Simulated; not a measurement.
# V_N(2) in Be₃N₂ by PBEsol and r²SCAN

An N vacancy (V_N(2)) in Be₃N₂ (P6₃/mmc), in a supercell of 120 atoms, run with PBEsol and with r²SCAN, both on PBEsol geometries, the first with 2 × 2 × 2 k-points, the second with 1 × 1 × 1 k-points. Chemical potentials are those of the pure elements in each functional. For N this is the N-rich limit, where the defect costs the most; other conditions shift all charge states alike. Each panel has its own valence edge at zero. The table lists the levels that lie inside the gap in both.

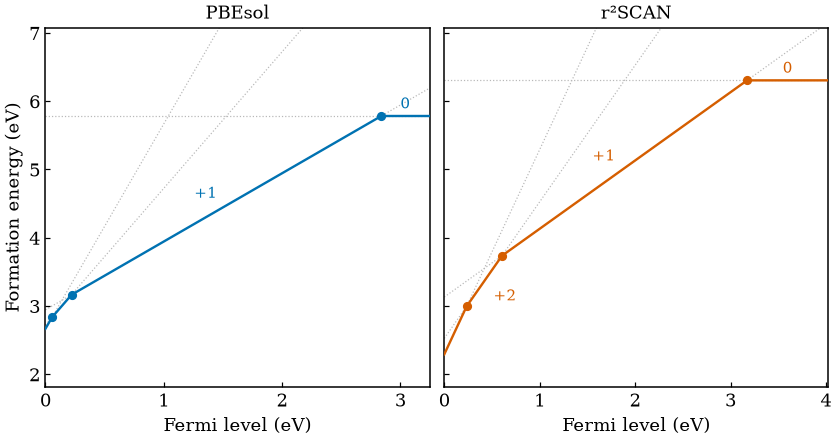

| level above the valence edge (eV) | PBEsol | r²SCAN |
| --- | --- | --- |
| ε(+3/+2) | 0.06 | 0.23 |
| ε(+2/+1) | 0.22 | 0.60 |
| ε(+1/0) | 2.84 | 3.17 |
| gap | 3.25 | 4.03 |

The gap opens from 3.25 eV in PBEsol to 4.03 eV in r²SCAN. Through the gap the lowest state goes +3 → +2 → +1 → 0 in both. Of the levels inside both gaps, counted from each one's valence edge, ε(+2/+1) moves the most, up by 0.38 eV. Under these conditions the neutral defect costs 5.78 eV in PBEsol and 6.31 eV in r²SCAN. The k-points differ too, so differences of a tenth of an eV needn't come from the functional. Charge states from +3 to 0 were run. Levels within about 0.2 eV of a band edge can't be told from shallow ones in a cell of 120 atoms. Dotted lines continue the other charge states. Whether Be₃N₂ takes this structure at room conditions isn't tested here.

Unless a measurement is named, the values are calculated.

Wall times in the study that this comes from, which may hold more runs than are used here, all on 4 threads of Arm Neoverse V2, shared host:

| run | level | formula | atoms | charge | k-mesh | cutoff | runs | wall time |
| --- | --- | --- | --- | --- | --- | --- | --- | --- |
| relaxation of atoms | PBEsol, spin-polarised | Be72N47 | 119 | 0 to +2 | 1×1×1 | 420 eV | 2 | 2.6 to 3.9 min each |
| relaxation of atoms | PBEsol | Be72N47 | 119 | +1 to +3 | 1×1×1 | 420 eV | 2 | 1.9 to 2.8 min each |
| relaxation of atoms | PBEsol | Be3N2 | 30 | 0 | 2×2×1 | 420 eV | 1 | 2.5 s |
| SCF and bands | PBEsol | Be3N2 | 10 | 0 | 11×11×3 | 420 eV | 2 | 2.8 s each |
| SCF and fields at the nuclei, from a saved state | PBEsol, spin-polarised | Be72N47 | 119 | 0 to +2 | 2×2×2 | 420 eV | 2 | 3.9 to 4.8 min each |
| SCF, from a saved state | PBEsol | Be72N47 | 119 | +1 to +3 | 2×2×2 | 420 eV | 2 | 1.9 to 2 min each |
| SCF, from a saved state | PBEsol, spin-polarised | Be72N47 | 119 | 0 | 2×2×2 | 420 eV | 3 | 3.8 to 4.1 min each |
| SCF | PBEsol | Be3N2 | 30 | 0 | 4×4×2 | 420 eV | 1 | 3.5 s |
| place-levels (post-processing) | PBEsol | Be72N47 | 119 | 0 | – | – | 1 | 0.6 s |
| SCF and fields at the nuclei | r2SCAN, spin-polarised | Be72N47 | 119 | 0 to +2 | 1×1×1 | 500 eV | 2 | 2 min each |
| SCF | r2SCAN | Be72N47 | 119 | +1 to +3 | 1×1×1 | 500 eV | 2 | 45 s each |
| SCF | r2SCAN | Be3N2 | 30 | 0 | 2×2×1 | 500 eV | 1 | 3.4 s |
| SCF and bands | r2SCAN | Be3N2 | 10 | 0 | 11×11×3 | 500 eV | 1 | 5.1 s |
| place-levels (post-processing) | r2SCAN | Be72N47 | 119 | 0 | – | – | 1 | 0.36 s |

Each time is that of one step. Some steps read the files of earlier runs, which need not all be listed here.
